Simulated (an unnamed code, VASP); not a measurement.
# SrHBrO in two plane-wave programs

Aim: how closely do two programs agree when they are given the same cell, functional and k mesh? The cell is taken from a series of runs on this material, whose earlier steps may have relaxed or scaled it; both programs get it as it stands.

Method: plane waves, with VASP 6.6.1 beside it; single point at PBE with D3(BJ), in the unnamed code.

## Step 1: The starting structure

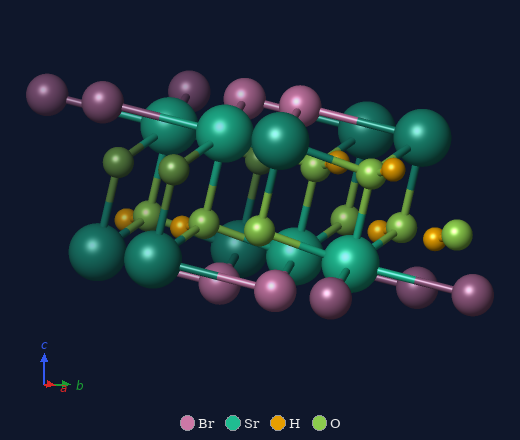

Start, viewed from the side, with the c axis up; bromine pink, strontium teal, hydrogen orange, oxygen green. 2×1×1 cells are drawn. Some periodic images of atoms are drawn too.

The cell holds 8 atoms: 2 Br, 2 Sr, 2 H and 2 O. Cell: a = 5.951 Å, b = 5.951 Å, c = 19.650 Å, α = 90.0°, β = 90.0°, γ = 42.8°. It derives from SrHBrO. As first built, before any earlier steps moved the atoms: kind sheets cut from a layered crystal; sheets 1. Vacuum lies along c.

## Step 2: unnamed code: single point, PBE with D3(BJ)

The unnamed code runs on its default PAW (the set named soft_2) files.

With cell and atoms fixed, the geometry can't cause a difference; cores, projectors, grids and the points listed under the comparison can.

File input.yaml:

```yaml
crystal:
  lattice:
    - [5.950577388, 0.0, 0.0]
    - [4.368944394, 4.040011898, 0.0]
    - [0.0, 0.0, 19.6503130456]
  atoms:
    - { symbol: Br, position: [0.4524714482, 0.4524714482, 0.6183925673] }
    - { symbol: Br, position: [0.3536875148, 0.3536875148, 0.3816074327] }
    - { symbol: Sr, position: [0.1545868284, 0.1545868284, 0.5794045954] }
    - { symbol: Sr, position: [0.6515721346, 0.6515721346, 0.4205954046] }
    - { symbol: H, position: [0.8209011017, 0.8209011017, 0.5431331239] }
    - { symbol: H, position: [0.9852578613, 0.9852578613, 0.4568668761] }
    - { symbol: O, position: [0.7336129908, 0.7336129908, 0.5363881284] }
    - { symbol: O, position: [0.0725459722, 0.0725459722, 0.4636118716] }
hamiltonian:
  xc: pbe
  pseudopotentials: { kind: paw }
  dispersion: d3bj
kpoints:
  mp_grid: { grid: [6, 6, 1] }
  band_path:
    path:
      - [0.0, 0.0, 0.0]
      - [0.02218, -0.02218, 0.0]
      - [0.06653, -0.06653, 0.0]
      - [0.11089, -0.11089, 0.0]
      - [0.15525, -0.15525, 0.0]
      - [0.1996, -0.1996, 0.0]
      - [0.24396, -0.24396, 0.0]
      - [0.28832, -0.28832, 0.0]
      - [0.32088, -0.24396, 0.0]
      - [0.38602, -0.15525, 0.0]
      - [0.41858, -0.11089, 0.0]
      - [0.48372, -0.02218, 0.0]
      - [0.54885, 0.06653, 0.0]
      - [0.61398, 0.15525, 0.0]
      - [0.67912, 0.24396, 0.0]
      - [0.71168, 0.28832, 0.0]
      - [0.67912, 0.32088, 0.0]
      - [0.64655, 0.35345, 0.0]
      - [0.61398, 0.38602, 0.0]
      - [0.58142, 0.41858, 0.0]
      - [0.56513, 0.43487, 0.0]
      - [0.53257, 0.46743, 0.0]
      - [0.5, 0.5, 0.0]
      - [0.46154, 0.46154, 0.0]
      - [0.38462, 0.38462, 0.0]
      - [0.30769, 0.30769, 0.0]
      - [0.23077, 0.23077, 0.0]
      - [0.15385, 0.15385, 0.0]
      - [0.07692, 0.07692, 0.0]
      - [0.0, 0.0, 0.0]
    npoints: 1
scf:
  occupations: { method: gaussian, width: 0.05 }
  n_extra_bands: 10
efield:
  axis: 3
  dipole_correction: true
  ramp_width: 0.04
output:
  forces: true
  eigenvalues: true
```

Started as:

```bash
dft run input.yaml --threads 4 --pin off --max-ram 9216MiB --backend cpu --events-out ev --progress --plain --runs-dir out
```

Numbers of over 12 decimals in the logs are rounded to 6 here.

Output:

```text
scf.n_extra_bands = 10 over 24 filled bands (N_el = 48.0): the run solves 34 bands
Engine: dft, aarch64-unknown-linux-gnu
Pseudopotentials: kind: paw
Pseudopotential: Br, paw, valence charge 7, recommended cutoff 420 eV (normal), Br.paw
Pseudopotential: Sr, paw, valence charge 10, recommended cutoff 420 eV (normal), Sr.paw
Pseudopotential: H, paw, valence charge 1, recommended cutoff 420 eV (normal), H.paw
Pseudopotential: O, paw, valence charge 6, recommended cutoff 420 eV (normal), O.paw
Functional definition: PBE
  parameter kappa = 0.804
  parameter beta = 0.066725
  exchange = pbe_x(kappa = kappa, mu = beta*pi^2/3)
  correlation = pbe_c(beta = beta)
Crystal: 8 atoms, lattice volume = 472.401 Å³
Basis set: ecut = 420 eV, 9249 PW (Γ), exchange–correlation on 80×80×270 points (8 copies of the dense FFT grid, shifted against one another)
Bands: 34, of which v1, the nominal top of the filled ones, is band 24 counted from 1 (23 counted from 0)
Symmetry: 2 space group operations
k-points: 13 of 36 (time reversal used)
Non-local potential: Br, projectors of the file, l = 0: 2, l = 1: 2, l = 2: 2
Non-local potential: Sr, projectors of the file, l = 0: 3, l = 1: 2, l = 2: 2
Non-local potential: H, projectors of the file, l = 0: 2, l = 1: 1
Non-local potential: O, projectors of the file, l = 0: 2, l = 1: 2, l = 2: 1
PAW form: soft (Blöchl's): semilocal exchange-correlation on the pseudo side does not see the compensation charge
PAW one-centre angular grid: Br, 110 points (default); XC on 64 Gauss nodes
PAW one-centre angular grid: Sr, 110 points (default); XC on 64 Gauss nodes
PAW one-centre angular grid: H, 110 points (default); XC on 64 Gauss nodes
PAW one-centre angular grid: O, 110 points (default); XC on 64 Gauss nodes
Initial density: superposition of atomic densities (neutral atoms: chi_scale 0, normalization atom), corrected by the library's trained network
Initial wavefunctions: pseudopotential atomic-orbital guess
Functional: x = pbe(κ = 0.804, μ = 0.219515), c = pbe(β = 0.066725)
SCF iter   1: F=—  HF=-13832.876446 eV  |F-HF|=—  |Δ(HF+E_count)|=         —  Δρ=1.08e-3  dr2=6.92e-3  ethr=1.77e-3  p=0.000 e·Å  D=5.63e-14 V/Å  ΔV_dip=-0.00 eV  dr2_dipole=8.82e-9  V_vac-E_F(+/−)=4.07/4.07 eV  ⟨swp⟩=13.7  Hψ=3395  notcnv=0  defer=1
efield: sawtooth ramp at fractional position 0.9800 (placed from the atoms, in the widest stretch of the axis that holds none; the zero of the levels goes with the place), width 0.0400; the density the first Hamiltonian is built on has a dipole p = 0.000 e·Å; the dipole correction subtracts the counter field D = 5.63e-14 V/Å, which shifts the + side's vacuum level by -0.00 eV against the − side's; the planar-averaged density in the ramp window peaks in size at 4.3e-6 e/Å³
preconditioner: auto → Resta (q_TF=auto, 1.864 Å⁻¹)  ε∞=1.7  [insulator: Δε(μ)=4.120 eV  Ē_g=14.050 eV  σ=0.050 eV  W_gap=1.00  n_scr=56 (ndim 8)  ℏωp=11.3 eV  f_vac=0.610  D(μ)=0.00/eV (n_scr^D=0)  ε∞_Penn≈1.7  vacuum switching on, ρ_ref=1.4e-2 e/Å³]
SCF iter   2: F=—  HF=-13832.881513 eV  |F-HF|=—  |Δ(HF+E_count)|=   5.07e-3  Δρ=8.86e-4  dr2=3.45e-3  ethr=1.44e-5  p=0.000 e·Å  D=2.69e-5 V/Å  ΔV_dip=-0.00 eV  dr2_dipole=4.68e-9  V_vac-E_F(+/−)=4.09/4.09 eV  ⟨swp⟩=3.1  Hψ=1077  notcnv=0  defer=38
SCF iter   3: F=—  HF=-13832.881086 eV  |F-HF|=—  |Δ(HF+E_count)|=   4.28e-4  Δρ=2.69e-4  dr2=4.07e-4  ethr=7.19e-6  p=0.000 e·Å  D=1.40e-5 V/Å  ΔV_dip=-0.00 eV  dr2_dipole=8.68e-10  V_vac-E_F(+/−)=4.11/4.11 eV  ⟨swp⟩=2.0  Hψ=674  notcnv=0  defer=38
SCF iter   4: F=—  HF=-13832.881531 eV  |F-HF|=—  |Δ(HF+E_count)|=   4.45e-4  Δρ=9.43e-5  dr2=6.49e-5  ethr=8.49e-7  p=-0.000 e·Å  D=-6.10e-6 V/Å  ΔV_dip=0.00 eV  dr2_dipole=3.67e-10  V_vac-E_F(+/−)=4.14/4.14 eV  ⟨swp⟩=2.4  Hψ=762  notcnv=0  defer=38
SCF iter   5: F=—  HF=-13832.881534 eV  |F-HF|=—  |Δ(HF+E_count)|=   2.79e-6  Δρ=4.30e-5  dr2=1.06e-5  ethr=1.35e-7  p=-0.000 e·Å  D=-1.83e-6 V/Å  ΔV_dip=0.00 eV  dr2_dipole=7.41e-12  V_vac-E_F(+/−)=4.14/4.14 eV  ⟨swp⟩=2.1  Hψ=598  notcnv=0  defer=38
SCF iter   6: F=—  HF=-13832.881535 eV  |F-HF|=—  |Δ(HF+E_count)|=   1.37e-6  Δρ=1.90e-5  dr2=1.51e-6  ethr=2.21e-8  p=-0.000 e·Å  D=-1.40e-6 V/Å  ΔV_dip=0.00 eV  dr2_dipole=8.69e-11  V_vac-E_F(+/−)=4.15/4.15 eV  ⟨swp⟩=2.2  Hψ=646  notcnv=0  defer=38
SCF iter   7: F=—  HF=-13832.881535 eV  |F-HF|=—  |Δ(HF+E_count)|=   1.29e-7  Δρ=8.48e-6  dr2=2.74e-7  ethr=3.15e-9  p=0.000 e·Å  D=6.38e-7 V/Å  ΔV_dip=-0.00 eV  dr2_dipole=1.70e-11  V_vac-E_F(+/−)=4.15/4.15 eV  ⟨swp⟩=2.0  Hψ=687  notcnv=0  defer=38
SCF iter   8: F=-13832.881535 eV  HF=-13832.881535 eV  |F-HF|=3.14e-8  |Δ(HF+E_count)|=   2.06e-8  Δρ=1.36e-6  dr2=7.14e-9  ethr=2.08e-10  p=0.000 e·Å  D=3.90e-8 V/Å  ΔV_dip=-0.00 eV  dr2_dipole=5.76e-14  V_vac-E_F(+/−)=4.15/4.15 eV  ⟨swp⟩=16.8  Hψ=2682  notcnv=0
SCF 1 converged in 8 iterations: F = -13832.881535 eV  dr2 = 7.14e-9
  greatest PAW one-centre occupation: 0.987 electrons in one spin orbital (limit 2), on the Sr atom at site 3 (counted from 0), in its partial waves of l = 0
NSCF: frozen V_eff on 30 k-points
efield: sawtooth ramp at fractional position 0.9800 (kept from the solve that this one continues, or follows in the run), width 0.0400; the density the first Hamiltonian is built on has a dipole p = 0.000 e·Å; the dipole correction subtracts the counter field D = 3.90e-8 V/Å, which shifts the + side's vacuum level by -0.00 eV against the − side's; the planar-averaged density in the ramp window peaks in size at 1.7e-6 e/Å³
SCF converged after 8 iterations
Free energy (F): -13832.881535 eV
Harris-Foulkes:  -13832.881535 eV  (|F-HF|=3.14e-8)
Internal energy: -13832.881535 eV  (E = F + TS)
E sigma→0 (E₀):  -13832.881535 eV
Fermi energy:    -0.891484 eV
Dipole field:    D = -0.000000 V/Å  (p = -0.000000 e·Å, saw-weighted, corrected)
Work function:   Φ+ = 4.1466 eV   Φ− = 4.1466 eV
Levels:          The Fermi level and band energies are counted from a zero that moves with the ramp; work functions are not
--- Per-component energies (eV) ---
  E_band       = -601.925491
  E_kinetic    = 1135.658968
  E_local      = -16666.339086  (includes V_loc(G=0)·N_el)
  E_nonlocal   = 643.721750
  E_hartree    = 7603.408082
  E_xc         = -1042.310723
  E_vxc        = -743.899080  (∫ρ·V_xc dr)
  E_paw        = -10200.276218  (= ΣΔE_a)
  E_vpaw       = -177.887879  (= ΣTr[D̂ρ^β])
  E_aug_tail   = 0.002512  (compensation charges beyond the density's cutoff)
  E_efield     = 0.000000  (sawtooth field / dipole correction)
  E_vefield    = 0.000000  (∫n·V_field dr)
  E_ewald      = 4694.118206
  E_disp       = -0.865027  (pairwise vdW)
  E_smearing   = -0.000000  (= −TS)
  E_closure    = -0.000000  (closes the sum)
  Σ components = -13832.881535   (vs F -13832.881535, Δ=0.00e0)
--- Forces (eV/Å), atoms counted from 1 ---
  atom   1  Br    -0.01434790    -0.00561709    -0.00331556
  atom   2  Br     0.01434818     0.00561720     0.00331553
  atom   3  Sr    -0.00170916    -0.00066912    -0.04186215
  atom   4  Sr     0.00171053     0.00066966     0.04186116
  atom   5  H     -0.15051433    -0.05892518    -0.00018102
  atom   6  H      0.15047261     0.05890885     0.00017553
  atom   7  O      0.08455451     0.03310243     0.02519005
  atom   8  O     -0.08450616    -0.03308350    -0.02518181
  max |Σ_I F_I| component: 8.27e-6 eV/Å
--- Band table (eV; the first three rows and the last of 13) ---
  k-point 0: bands = [... 20 lower, -3.5563, -3.2564, -3.1305, -2.9462, 1.1632, 1.9002, 3.0295, 3.3466, ... 6 higher]
  k-point 1: bands = [... 20 lower, -3.4995, -3.3666, -3.2099, -3.1863, 1.6165, 2.1847, 3.1957, 3.4495, ... 6 higher]
  k-point 2: bands = [... 20 lower, -3.6264, -3.5071, -3.2138, -3.2056, 2.4346, 2.7091, 3.3414, 3.3794, ... 6 higher]
  k-point 12: bands = [... 20 lower, -3.2395, -3.1874, -3.1735, -3.1448, 2.4639, 2.4796, 2.5929, 3.1465, ... 6 higher]
```

Run time: 14 s. Hardware: 4 threads of Arm Neoverse V1, shared host; peak memory 0.82 GiB.

The column dr2 measures how far the density is from self-consistency, as an energy; F and HF (Harris–Foulkes) agree once it is small.

## Step 3: VASP: single point, PBE with D3(BJ)

The same cell, functional, mesh and smearing now go to VASP, with its own data sets and cutoff.

Lines of VASP's logs that name or quote its potential files are left out.

File INCAR:

```
SYSTEM = SrHBrO
PREC = Accurate
ENCUT = 670
EDIFF = 1E-06
NELM = 100
ISMEAR = 0
SIGMA = 0.05
LREAL = .FALSE.
ALGO = Normal
GGA = PE
IVDW = 12
NBANDS = 32
LORBIT = 11
LWAVE = .FALSE.
LCHARG = .FALSE.
KPAR = 2
ISIF = 0
LDIPOL = .TRUE.
IDIPOL = 3
DIPOL = 0.5 0.5 0.5
LVHAR = .TRUE.
```

File POSCAR:

```
SrHBrO
1.0
    5.9505773880      0.0000000000      0.0000000000
    4.3689443940      4.0400118980      0.0000000000
    0.0000000000      0.0000000000     19.6503130456
Br Sr H O
2 2 2 2
Direct
    0.4524714482      0.4524714482      0.6183925673
    0.3536875148      0.3536875148      0.3816074327
    0.1545868284      0.1545868284      0.5794045954
    0.6515721346      0.6515721346      0.4205954046
    0.8209011017      0.8209011017      0.5431331239
    0.9852578613      0.9852578613      0.4568668761
    0.7336129908      0.7336129908      0.5363881284
    0.0725459722      0.0725459722      0.4636118716
```

File KPOINTS:

```
Automatic mesh
0
Gamma
6 6 1
0 0 0
```

The projector-augmented-wave data sets are Br_GW, Sr_sv_GW, H_GW and O_GW (PBE family, release 64).

Started as:

```bash
mpirun -np 2 vasp_std
```

Output:

```text
[banner, memory and clock lines left out]
running    2 mpi-ranks, on    1 nodes
 distrk:  each k-point on    1 cores,    2 groups
 distr:  one band on    1 cores,    1 groups

 POSCAR found type information on POSCAR BrSrH O
 POSCAR found :  4 types and       8 ions
 LDA part: xc-table for (Slater+PW92), standard interpolation
 POSCAR, INCAR and KPOINTS ok, starting setup
 FFT: planning ... GRIDC
 FFT: planning ... GRID_SOFT
 FFT: planning ... GRID
 WAVECAR not read
 entering main loop
       N       E                     dE             d eps       ncg     rms          rms(c)
DAV:   1     0.570473742234E+03    0.57047E+03   -0.20378E+04   864   0.139E+03
DAV:   2     0.495736921872E+02   -0.52090E+03   -0.49582E+03  1328   0.354E+02
DAV:   3    -0.515048459396E+02   -0.10108E+03   -0.10063E+03  1072   0.166E+02
DAV:   4    -0.562325988119E+02   -0.47278E+01   -0.47215E+01  1384   0.571E+01
DAV:   5    -0.563064721644E+02   -0.73873E-01   -0.73818E-01  1040   0.425E+00    0.188E+01
DAV:   6    -0.489632342546E+02    0.73432E+01   -0.29182E+01  1248   0.434E+01    0.221E+01
DAV:   7    -0.488682137342E+02    0.95021E-01   -0.12057E+00  1048   0.594E+00    0.151E+01
DAV:   8    -0.484785927659E+02    0.38962E+00   -0.68375E-01  1224   0.878E+00    0.484E+00
DAV:   9    -0.483130285708E+02    0.16556E+00   -0.46127E-01  1040   0.376E+00    0.225E+00
DAV:  10    -0.483109149619E+02    0.21136E-02   -0.76996E-02  1224   0.240E+00    0.110E+00
DAV:  11    -0.483036228312E+02    0.72921E-02   -0.15567E-02  1288   0.106E+00    0.156E+00
DAV:  12    -0.483033306569E+02    0.29217E-03   -0.12439E-02  1200   0.740E-01    0.906E-01
DAV:  13    -0.483037357632E+02   -0.40511E-03   -0.64928E-03  1144   0.619E-01    0.130E-01
DAV:  14    -0.483045984768E+02   -0.86271E-03   -0.10151E-03  1200   0.280E-01    0.110E-01
[...]
DAV:  18    -0.483060169085E+02   -0.39872E-03   -0.49055E-05  1000   0.280E-02    0.265E-02
DAV:  19    -0.483062811325E+02   -0.26422E-03   -0.25943E-05   984   0.207E-02    0.595E-02
DAV:  20    -0.483063788654E+02   -0.97733E-04   -0.93219E-06  1104   0.182E-02    0.272E-02
DAV:  21    -0.483064479527E+02   -0.69087E-04   -0.79289E-06   992   0.190E-02    0.494E-03
DAV:  22    -0.483064583602E+02   -0.10407E-04   -0.10537E-06   760   0.718E-03    0.164E-03
DAV:  23    -0.483064654557E+02   -0.70955E-05   -0.11636E-06   736   0.686E-03    0.104E-03
DAV:  24    -0.483064672311E+02   -0.17754E-05   -0.25281E-07   656   0.470E-03    0.124E-03
DAV:  25    -0.483064676375E+02   -0.40635E-06   -0.10718E-07   696   0.337E-03
   1 F= -.49171374E+02 E0= -.49171374E+02  d E =-.147572E-15
```

Hardware: 2 MPI ranks of AMD EPYC 7R43 (Zen 3), shared host.

(Continued in part 2 of 2.)

[Lines on the potential files, build, host, timing and source positions are cut from VASP's logs without a mark.]

[Logs are printed without paths, hosts, clocks, repeated set-up lines and the standing remarks that a program may print on its own settings, such as how far it seeks lower states.]

[Hosts, paths, dates, database ids (printed as entryN), source tags and the programs' standing remarks are cut or masked in the printed files.]
